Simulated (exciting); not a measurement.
**Nb: 7 runs along one coordinate**

System: Nb (1 atom in the cell).
Method: Kohn-Sham DFT of a periodic cell, BLYP, spin-orbit coupling, all-electron LAPW+lo, shipped species files, no spin polarisation (exciting sodium).

The 7 runs differ only in the geometry, by an even scaling of the cell at fixed fractional positions. The structure derives from an entry of the Crystallography Open Database.

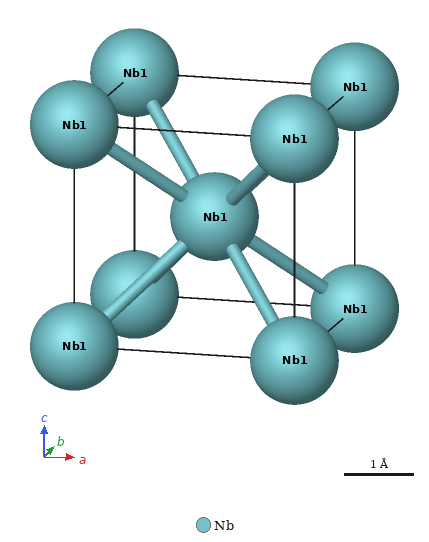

Figure 1. The structure of run 4 (ball-and-stick view of the cell 2 times as large as that of the calculation, set on its symmetry axes, seen slightly off an axis; atoms are numbered from 1 in the order of the input).

**Input of run 4**
```
<input>
  <title>Nb</title>
  <structure speciespath="./" tshift="false" cartesian="true">
    <crystal scale="5.4462775076">
      <basevect>-0.577350269185 0.577350269185 0.577350269185</basevect>
      <basevect>0.577350269185 -0.577350269185 0.577350269185</basevect>
      <basevect>0.577350269185 0.577350269185 -0.577350269185</basevect>
    </crystal>
    <species speciesfile="Nb.xml" rmt="2.3">
      <atom coord="0.000000000000 0.000000000000 0.000000000000"/>
    </species>
  </structure>
  <groundstate do="fromscratch" ngridk="8 8 8" rgkmax="9" gmaxvr="14" lmaxapw="10" lmaxmat="10" lmaxvr="8" stype="Gaussian" swidth="0.00183747" nempty="20" ValenceRelativity="iora*" epsengy="1e-05" epspot="1e-05" maxscl="60" outputlevel="normal">
    <libxc exchange="XC_GGA_X_B88" correlation="XC_GGA_C_LYP"/>
    <spin spinorb="true"/>
  </groundstate>
</input>
```

Command:
```bash
OMP_NUM_THREADS=1 exciting_smp
```

Lattice vectors (Å) and fractional positions of run 4:
```
  -1.663950    1.663950    1.663950
   1.663950   -1.663950    1.663950
   1.663950    1.663950   -1.663950
Nb  0.000000  0.000000  0.000000
```

Run 5 has the same physical settings and fractional positions; its lattice vectors (Å) are:
```
  -1.674970    1.674970    1.674970
   1.674970   -1.674970    1.674970
   1.674970    1.674970   -1.674970
```

**Results, with one run withheld**

| run | volume per atom (Å³) | free energy per atom, from the lowest run given (meV) |
| --- | --- | --- |
| 1 | 17.322 | 71.54 |
| 2 | 17.691 | 39.16 |
| 3 | 18.060 | 16.73 |
| 4 | 18.428 | 3.22 |
| 5 | 18.797 | ? |
| 6 | 19.165 | 0.00 |
| 7 | 19.534 | 8.85 |

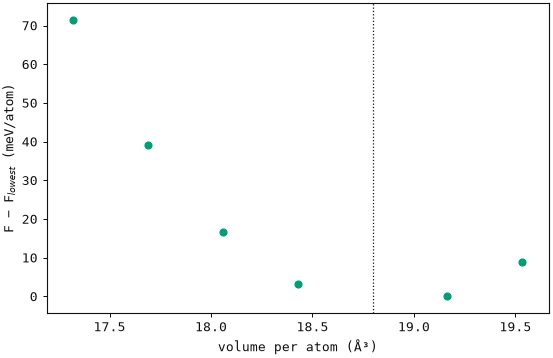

Figure 2. Free energy per atom of the runs given; the dotted line marks run 5.

What should run 5 give?

A cubic polynomial in V^(−2/3) (the Birch–Murnaghan form), fitted to the 6 runs given, misses them by at most 0.03 meV per atom. With x = V^(−2/3) − 0.14380 Å⁻², it reads F = 5.7389 + 5858.1 x + 1.0722e+06 x² − 7.3245e+05 x³ (meV per atom). At run 5 it gives −2.10 meV per atom, and the run itself gives −2.33. The fit has its minimum at 18.872 Å³ per atom, where V d²F/dV² gives 162 GPa: the bulk modulus at this level, since symmetry fixes the shape and the positions.

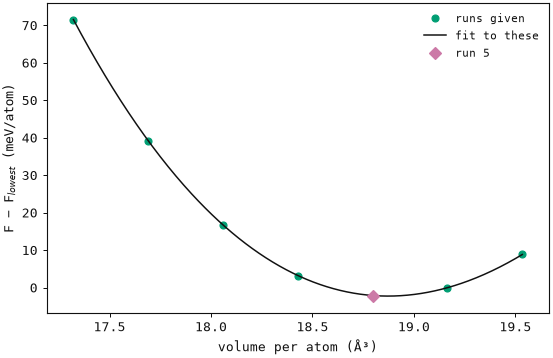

Figure 3. The fit and the withheld run.

**Some lines of the output (run 5)**
```
[...]
 Total energy                               :     -3820.94907054
 Fermi energy                               :         0.44091284
 DOS at Fermi energy (states/Ha/cell)       :        53.01594091
 Absolute change in total energy   (target) :  0.644371E-04  ( 0.100000E-04)
 Total energy                               :     -3820.94907361
 Fermi energy                               :         0.44091283
 DOS at Fermi energy (states/Ha/cell)       :        53.01604992
 Absolute change in total energy   (target) :  0.307243E-05  ( 0.100000E-04)
 Total energy                               :     -3820.94907375
 Fermi energy                               :         0.44091282
 DOS at Fermi energy (states/Ha/cell)       :        53.01612290
 Absolute change in total energy   (target) :  0.131223E-06  ( 0.100000E-04)
 Total energy                               :     -3820.94907446
 DOS at Fermi energy (states/Ha/cell)       :        53.01602787
```

Cost: 7 timed runs behind this (BLYP equation of state with spin-orbit coupling) took 35 to 38 s of wall time each (median 36 s), on one thread of Arm Neoverse V1. The hosts were shared with other jobs, which can slow a run.
